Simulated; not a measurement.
# Photoemission and inverse photoemission of CaF₂

Fluorite (CaF₂) (space group Fm3̄m, No. 225); a = 5.462 Å. Calculated with the RPBE functional (a plane-wave cutoff of 420 eV and 8 × 8 × 8 k-points); the density of states was taken on 14 × 14 × 14 k-points. Each shell's density of states is weighted with its atomic cross section and its angular factor (linearly polarised light, analyser at 0°) and broadened (Gaussian of 0.45 eV, Lorentzian of 0.1 eV growing by 0.03 eV per eV of depth). The inverse spectrum is the broadened density of empty states without matrix elements.

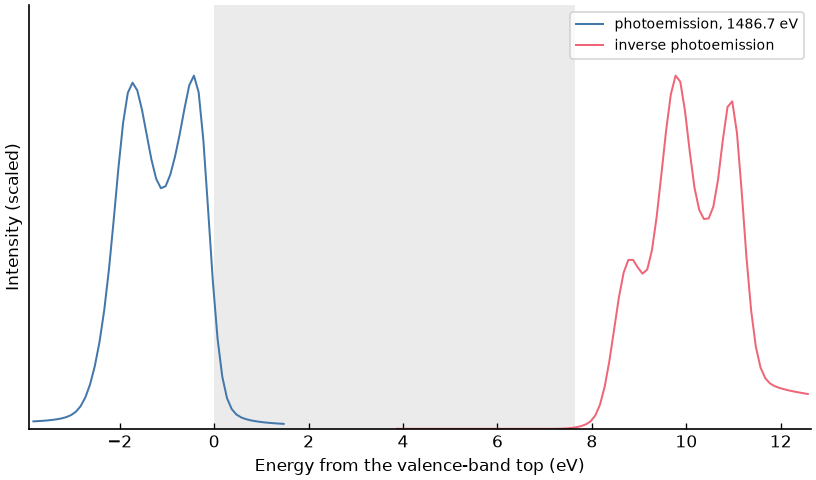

The levels leave a gap of 7.6 eV (shaded). Read at a tenth of each curve's maximum in the plot, the two spectra stand 8.0 eV apart: broadening carries the photoemission edge 0.2 eV into the gap and the inverse spectrum sets in 0.6 eV above the lowest empty state, since few states lie there. By the density of states the highest filled states are nearly all F 2p (98 %).

RPBE as a rule gives too small a gap.

Cost of the run (SCF, bands and DOS, RPBE, CaF2, 3 atoms, k-mesh 8×8×8, cutoff 420 eV, dense mesh 14×14×14): 7.5 s of wall time on 2 threads of Intel Xeon Platinum 8259CL at 2.50GHz (Skylake/Cascade Lake), shared host.
